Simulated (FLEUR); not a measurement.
# Magnetic state of FeClO from several starts

A self-consistent run ends on one state, which hangs on the start. Several orders of FeClO are started in FLEUR and their energies compared.

Program: FLEUR MaX-R8.1. Level of theory: PBE with U = 4.5 eV on Fe d; all-electron FLAPW, Dirac cores, scalar-relativistic bands. Results are calculated unless marked as measured.

The database entry behind the starting cell differs from later determinations by our own check (an axis about 3.3 % short against later determinations), so it need not match the best structure at ambient conditions.

### 1. The structure

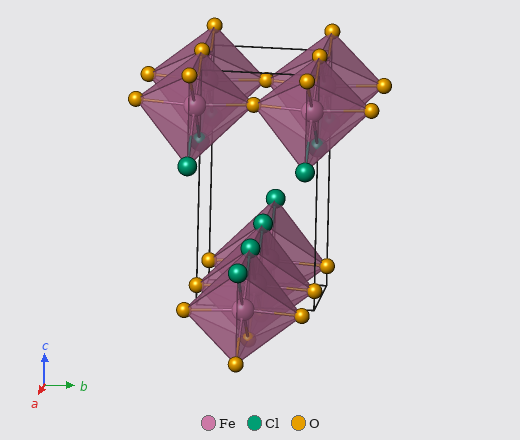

The cell as given, slightly off an axis (iron pink, chlorine teal, oxygen orange). 2×1×1 cells are drawn. Some periodic images of atoms are drawn too.

Structure file:

```xyz
6
Lattice="3.3000 0.0000 0.0000 0.0000 3.7500 0.0000 0.0000 0.0000 7.6500" Properties=species:S:1:pos:R:3 pbc="T T T"
Fe    0.0000    1.8750    0.7421
Fe    1.6500    0.0000    6.9080
Cl    1.6500    1.8750    2.3333
Cl    0.0000    0.0000    5.3167
O     1.6500    1.8750    7.0151
O     0.0000    0.0000    0.6350
```

### 2. Start 1: ferro ++

The parallel start is the test of whether parallel moments hold. The U counters the self-interaction that shrinks the moments of a localised shell.

inpgen writes inp.xml from crystal.txt; cutoffs, mixing, functional, smearing and local orbitals are then set in the file. The k list default-1 (kpts.xml, not shown) is a Γ-centred 8×6×4 mesh; where the ranks do not divide the number of points, some are split in two of half the weight.

inp.xml

```
<?xml version="1.0" encoding="UTF-8" standalone="no"?>
<fleurInput fleurInputVersion="0.39">
   <comment>
      FeClO
   </comment>
   <calculationSetup>
      <cutoffs Kmax="4.4" Gmax="13.2" GmaxXC="13.2" numbands="0"/>
      <scfLoop itmax="120" minDistance="0.0001" maxIterBroyd="15" imix="Anderson" alpha="0.05" precondParam="0.0" spinf="2.0" sdNocoIR="T"/>
      <coreElectrons ctail="T" frcor="F" kcrel="0" coretail_lmax="0"/>
      <xcFunctional name="pbe" relativisticCorrections="F"/>
      <magnetism jspins="2"/>
      <soc l_soc="F" theta="0.0" phi="0.0" spav="F"/>
      <expertModes spex="0" secvar="F"/>
      <geometryOptimization l_f="F" forcealpha="1.0" forcemix="BFGS" epsdisp="0.00001" epsforce="0.00001"/>
      <ldaU l_linMix="F" mixParam="0.05" spinf="1.0"/>
   </calculationSetup>
   <cell>
      <bzIntegration valenceElectrons="58.0" mode="hist" fermiSmearingEnergy="0.00183747">
         <kPointListSelection listName="default-1"/>
         <xi:include xmlns:xi="http://www.w3.org/2001/XInclude" href="kpts.xml"> </xi:include>
      </bzIntegration>
      <xi:include xmlns:xi="http://www.w3.org/2001/XInclude" href="sym.xml"> </xi:include>
      <bulkLattice scale="1.0">
         <bravaisMatrix>
            <row-1>    6.2360962111799996     0.0000000000000000     0.0000000000000000</row-1>
            <row-2>    0.0000000000000000     7.0864729672499998     0.0000000000000000</row-2>
            <row-3>    0.0000000000000000     0.0000000000000000    14.4564048531899996</row-3>
         </bravaisMatrix>
      </bulkLattice>
   </cell>
   <atomSpecies>
      <species name="Iron (Fe) 4.001" element="Fe" atomicNumber="26">
         <mtSphere radius="2.21" gridPoints="731" logIncrement="0.017"/>
         <atomicCutoffs lmax="8" lnonsphr="6"/>
         <electronConfig flipSpins="F">
            <coreConfig>(1s1/2) (2s1/2) (2p1/2) (2p3/2)</coreConfig>
            <valenceConfig>(3s1/2) (3p1/2) (3p3/2) (4s1/2) (3d3/2) (3d5/2)</valenceConfig>
            <stateOccupation state="(3d3/2)" spinUp="2.0" spinDown="0.4"/>
            <stateOccupation state="(3d5/2)" spinUp="3.0" spinDown="0.6"/>
         </electronConfig>
         <energyParameters s="4" p="4" d="3" f="4"/>
         <ldaU l="2" U="4.5" J="0.0" l_amf="F"/>
         <lo type="SCLO" l="0" n="3" eDeriv="0"/>
         <lo type="SCLO" l="1" n="3" eDeriv="0"/>
      </species>
      <species name="Chlorine (Cl)" element="Cl" atomicNumber="17">
         <mtSphere radius="2.01" gridPoints="665" logIncrement="0.017"/>
         <atomicCutoffs lmax="8" lnonsphr="6"/>
         <electronConfig flipSpins="F">
            <coreConfig>(1s1/2) (2s1/2) (2p1/2) (2p3/2)</coreConfig>
            <valenceConfig>(3s1/2) (3p1/2) (3p3/2)</valenceConfig>
            <stateOccupation state="(3p1/2)" spinUp="0.833333" spinDown="0.833333"/>
            <stateOccupation state="(3p3/2)" spinUp="1.666667" spinDown="1.666667"/>
         </electronConfig>
         <energyParameters s="3" p="3" d="3" f="4"/>
      </species>
      <species name="Oxygen (O)" element="O" atomicNumber="8">
         <mtSphere radius="1.25" gridPoints="415" logIncrement="0.025"/>
         <atomicCutoffs lmax="6" lnonsphr="4"/>
         <electronConfig flipSpins="F">
            <coreConfig>(1s1/2)</coreConfig>
            <valenceConfig>(2s1/2) (2p1/2) (2p3/2)</valenceConfig>
            <stateOccupation state="(2p1/2)" spinUp="0.666667" spinDown="0.666667"/>
            <stateOccupation state="(2p3/2)" spinUp="1.333333" spinDown="1.333333"/>
         </electronConfig>
         <energyParameters s="2" p="2" d="3" f="4"/>
      </species>
   </atomSpecies>
   <atomGroups>
      <atomGroup species="Iron (Fe) 4.001">
         <relPos label="                   1">-1.000/4.000 1.000/4.000 .0970000000</relPos>
         <relPos label="                   2">1.000/4.000 -1.000/4.000 -.0970000000</relPos>
         <force calculate="T" relaxXYZ="TTT"/>
      </atomGroup>
      <atomGroup species="Chlorine (Cl)">
         <relPos label="                   3">1.000/4.000 1.000/4.000 .3050000000</relPos>
         <relPos label="                   4">-1.000/4.000 -1.000/4.000 -.3050000000</relPos>
         <force calculate="T" relaxXYZ="TTT"/>
      </atomGroup>
      <atomGroup species="Oxygen (O)">
         <relPos label="                   5">1.000/4.000 1.000/4.000 -.0830000000</relPos>
         <relPos label="                   6">-1.000/4.000 -1.000/4.000 .0830000000</relPos>
         <force calculate="T" relaxXYZ="TTT"/>
      </atomGroup>
   </atomGroups>
   <output dos="F" band="F" slice="F">
      <bandDOS minEnergy="-.5*Htr" maxEnergy="0.5*Htr" sigma="0.015" storeEVData="T"/>
      <plotting iplot="0" polar="F">
         <plot TwoD="T" vec1="  1.0  0.0  0.0" vec2="  0.0  1.0  0.0" vec3="  0.0  0.0  1.0" zero="  0.0  0.0  0.0" file="plot"/>
      </plotting>
      <moessbauerParams electricFieldGradient="F" isomerShift="F" coreHyperfine="F" valenceHyperfine="F"/>
   </output>
</fleurInput>
```

crystal.txt

```
FeClO
&input film=F cartesian=F /
3.30000000000  0.00000000000  0.00000000000
0.00000000000  3.75000000000  0.00000000000
0.00000000000  0.00000000000  7.65000000000
1.8897261246
1.0 1.0 1.0

6
26 0.00000000000  0.50000000000  0.09700000000 : 4.001
26 0.50000000000  0.00000000000  0.90300000000 : 4.001
17 0.50000000000  0.50000000000  0.30500000000
17 0.00000000000  0.00000000000  0.69500000000
8 0.50000000000  0.50000000000  0.91700000000
8 0.00000000000  0.00000000000  0.08300000000

&kpt div1=8 div2=6 div3=4 gamma=T /
```

Started as:

```sh
> OMP_NUM_THREADS=1 inpgen -f crystal.txt > inpgen.log  # inp.xml is then edited as shown
> OMP_NUM_THREADS=1 mpirun -n 4 fleur_MPI > fleur.log
```

What it wrote:

```text
Welcome to FLEUR        (www.flapw.de)
      MaX-Release 8.1          (www.max-centre.eu)

 ========== k-point set info ==========
 Selected k-point list: default-1
 k-point list type: mesh
 8 x 6 x 4
 Number of k points: 60

 ------------Calculation Setup---------------------------
 Number of MPI-tasks      :            4
 Number of PE/node        :            4
 Number of OMP-threads    :            1
 k-points in parallel     :            4
 pe's per k-point         :            1
 No of k-point loops      :           15
 Eigenvalue solver        :       lapack
 Number of basis functions:          984
 Approximate size of matrices (H+S) per k-point:         0.014 GB
 --------------------------------------------------------
 no density matrix found ... skipping LDA+U
 Reset of history
 Iteration:     1   Distance:      19.77092093 me/bohr^3
 Iteration:     2   Distance:      18.36335013 me/bohr^3
 Iteration:     3   Distance:      15.47957359 me/bohr^3
 Iteration:     4   Distance:       9.96390200 me/bohr^3
 Iteration:     5   Distance:      11.26463151 me/bohr^3
 Iteration:     6   Distance:       3.77326220 me/bohr^3
 Iteration:     7   Distance:       1.47507851 me/bohr^3
 Iteration:     8   Distance:       1.59257489 me/bohr^3
 Iteration:     9   Distance:       0.70509709 me/bohr^3
 Iteration:    10   Distance:       0.61747723 me/bohr^3
 Iteration:    11   Distance:       0.15695068 me/bohr^3
 Iteration:    12   Distance:       0.11983237 me/bohr^3
 Iteration:    13   Distance:       0.05501175 me/bohr^3
 Iteration:    14   Distance:       0.03981271 me/bohr^3
 Iteration:    15   Distance:       0.01688258 me/bohr^3
 Iteration:    16   Distance:       0.01502048 me/bohr^3
 Iteration:    17   Distance:       0.01177403 me/bohr^3
 Iteration:    18   Distance:       0.00705943 me/bohr^3
 Iteration:    19   Distance:       0.00267939 me/bohr^3
 Iteration:    20   Distance:       0.00091557 me/bohr^3
 Iteration:    21   Distance:       0.00086630 me/bohr^3
 Iteration:    22   Distance:       0.00025609 me/bohr^3
 Iteration:    23   Distance:       0.00006518 me/bohr^3

 ********************************************************************
 Run finished successfully
 Stop message:
   all done
 ********************************************************************

--- out.xml (last complete iteration) ---
<iteration numberForCurrentRun="   23" overallNumber="   23">
         [... left out ...]
         <bandgap value="0.8496540482" units="eV"/>
         <sumValenceSingleParticleEnergies value="-38.8927966490" units="Htr"/>
         <FermiEnergy value="0.1465911653" units="Htr"/>
         <valenceDensity>
            <mtCharges spin="1">
               <mtCharge atomType="1" total="9.2763666" s="1.1616225" p="3.1922695" d="4.8725579" f="0.0370502"/>
               <mtCharge atomType="2" total="2.6907847" s="0.8002859" p="1.8728542" d="0.0148059" f="0.0021089"/>
               <mtCharge atomType="3" total="2.1225970" s="0.6246223" p="1.4949556" d="0.0026448" f="0.0003161"/>
            </mtCharges>
            <mtCharges spin="2">
               <mtCharge atomType="1" total="5.0848211" s="1.1319177" p="3.1675550" d="0.7413053" f="0.0330654"/>
               <mtCharge atomType="2" total="2.4602139" s="0.7919482" p="1.6548482" d="0.0120389" f="0.0010670"/>
               <mtCharge atomType="3" total="1.7982401" s="0.6008112" p="1.1961161" d="0.0011590" f="0.0001355"/>
            </mtCharges>
            <spinDependentCharge spin="1" total="34.0000000" interstitial="5.8205034" mtSpheres="28.1794966"/>
            <spinDependentCharge spin="2" total="24.0000000" interstitial="5.3134498" mtSpheres="18.6865502"/>
            <totalCharge value="58.0000000000"/>
         </valenceDensity>
         [... left out ...]
         <allElectronCharges>
            <spinDependentCharge spin="1" total="56.0000000" interstitial="5.8205744" mtSpheres="50.1794256"/>
            <spinDependentCharge spin="2" total="46.0000000" interstitial="5.3135203" mtSpheres="40.6864797"/>
            <totalCharge value="101.9999999883"/>
         </allElectronCharges>
         <magneticMomentsInMTSpheres units="muBohr">
            <globalMagMoment atomType="1" vec="0.00000   0.00000   4.19155"/>
            <localMagMoment atomType="1" vec="0.00000   0.00000   4.19155"/>
            <globalMagMoment atomType="2" vec="0.00000   0.00000   0.23057"/>
            <localMagMoment atomType="2" vec="0.00000   0.00000   0.23057"/>
            <globalMagMoment atomType="3" vec="0.00000   0.00000   0.32436"/>
            <localMagMoment atomType="3" vec="0.00000   0.00000   0.32436"/>
         </magneticMomentsInMTSpheres>
         <moessbauerParams unitsHFF="kG" unitsIS="e/bohr^3" unitsEFG="Htr/bohr^2">
         </moessbauerParams>
         <totalEnergy value="    -3618.9499989439" units="Htr">
            <sumOfEigenvalues value="    -2080.6312759479">
               <coreElectrons value="-2041.7384792988"/>
               <valenceElectrons value="-38.8927966490"/>
            </sumOfEigenvalues>
            <densityCoulombPotentialIntegral value="-5498.7037674182"/>
            <densityEffectivePotentialIntegral value="-5739.0381078960"/>
            <chargeDenXCDenIntegral value="-185.5149123338"/>
            <FockExchangeEnergyValence value="0.0000000000"/>
            <FockExchangeEnergyCore value="0.0000000000"/>
            <atomTypeDependentContributions atomType="1">
               <electronNucleiInteractionDifferentMTs value="3032.8833625255"/>
               <MadelungTerm value="-20.9976833082"/>
            </atomTypeDependentContributions>
            <atomTypeDependentContributions atomType="2">
               <electronNucleiInteractionDifferentMTs value="1089.8528620621"/>
               <MadelungTerm value="-18.1277925526"/>
            </atomTypeDependentContributions>
            <atomTypeDependentContributions atomType="3">
               <electronNucleiInteractionDifferentMTs value="169.1117277774"/>
               <MadelungTerm value="-12.3269414439"/>
            </atomTypeDependentContributions>
            <dftUCorrection value="-0.8103348207"/>
            <tkbTimesEntropy value="0.0000000000"/>
            <freeEnergy value="-3618.9499989439"/>
            <extrapolationTo0K value="-3618.9499989439"/>
         </totalEnergy>
         <ldaUDensityMatrix>
            <densityMatrixFor spin="1" atomType="1" uIndex="1" l="2" U="4.50000000" J="0.00000000">
               (+0.97924,+0.00000) (+0.00000,+0.00000) (+0.01415,+0.00000) (+0.00000,+0.00000) (+0.01626,+0.00000)
               (+0.00000,+0.00000) (+0.97451,+0.00000) (+0.00000,+0.00000) (-0.01087,+0.00000) (+0.00000,+0.00000)
               (+0.01415,+0.00000) (+0.00000,+0.00000) (+0.96506,+0.00000) (+0.00000,+0.00000) (+0.01415,+0.00000)
               (+0.00000,+0.00000) (-0.01087,+0.00000) (+0.00000,+0.00000) (+0.97451,+0.00000) (+0.00000,+0.00000)
               (+0.01626,+0.00000) (+0.00000,+0.00000) (+0.01415,+0.00000) (+0.00000,+0.00000) (+0.97924,+0.00000)
            </densityMatrixFor>
            <densityMatrixFor spin="2" atomType="1" uIndex="1" l="2" U="4.50000000" J="0.00000000">
               (+0.15052,+0.00000) (+0.00000,+0.00000) (+0.06062,+0.00000) (+0.00000,+0.00000) (+0.06142,+0.00000)
               (+0.00000,+0.00000) (+0.17522,+0.00000) (+0.00000,+0.00000) (-0.08056,+0.00000) (+0.00000,+0.00000)
               (+0.06062,+0.00000) (+0.00000,+0.00000) (+0.08982,+0.00000) (+0.00000,+0.00000) (+0.06062,+0.00000)
               (+0.00000,+0.00000) (-0.08056,+0.00000) (+0.00000,+0.00000) (+0.17522,+0.00000) (+0.00000,+0.00000)
               (+0.06142,+0.00000) (+0.00000,+0.00000) (+0.06062,+0.00000) (+0.00000,+0.00000) (+0.15052,+0.00000)
            </densityMatrixFor>
         </ldaUDensityMatrix>
         <ldaUDensityMatrixConvergence>
            <distance spin="1" distance="0.000001"/>
            <distance spin="2" distance="0.000002"/>
         </ldaUDensityMatrixConvergence>
         <densityConvergence units="me/bohr^3">
            <chargeDensity spin="1" distance="0.0000446131"/>
            <chargeDensity spin="2" distance="0.0000428266"/>
            <overallChargeDensity distance="0.0000651820"/>
            <spinDensity distance="0.0000583111"/>
         </densityConvergence>
      </iteration>
```

Wall time 1.9 min (4 MPI ranks of AMD EPYC 9R45, shared host); peak memory 0.48 GiB; 7.5 min of CPU time.

Spin moment in the muffin-tin sphere by atom:

| atom | spin moment in the muffin-tin sphere (μB) |
| --- | --- |
| Fe1 | 4.19 |
| Fe2 | 4.19 |
| Cl3 | 0.23 |
| Cl4 | 0.23 |
| O5 | 0.32 |
| O6 | 0.32 |

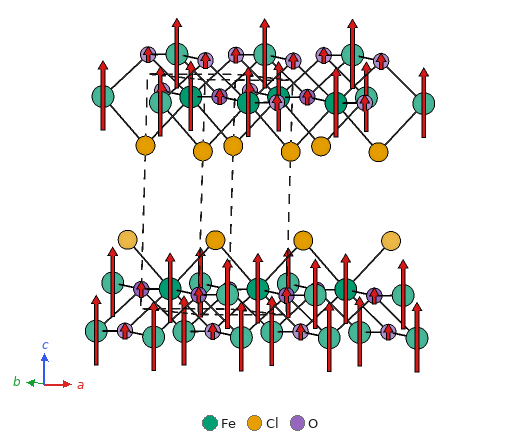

Spin moment in the muffin-tin sphere as arrows, the longest 4.19 μB. Up and down stand for the sign. Arrows give size and sign along the axis of quantisation, drawn up and down the page. Each arrow also spans its atom, so small moments look longer than they are. 2×1×1 cells are drawn. Some periodic images of atoms are drawn too.

Numbers from this step:

| Property | Result |
| --- | --- |
| free energy | -98476.6462 eV |
| program's band gap on this mesh (in a metal only a level spacing) | 0.8497 eV |
| magnetization | 10 μB |
| final state | ferromagnetic |

After 23 cycles the largest moment stands at 4.19 μB.

[end of part 1 of 3]

[Logs and program files are shortened in this print: banners, set-up blocks, solver, clock and traceback lines can be left out without a mark of their own.]

[Logs are printed without paths, hosts, clocks, repeated set-up lines and the standing remarks that a program may print on its own settings, such as how far it seeks lower states.]

[Hosts, paths, dates, database ids (printed as entryN), source tags and the programs' standing remarks are cut or masked in the printed files.]

[Where a cell is said to come from a database of computed structures, the database is the Materials Project.]
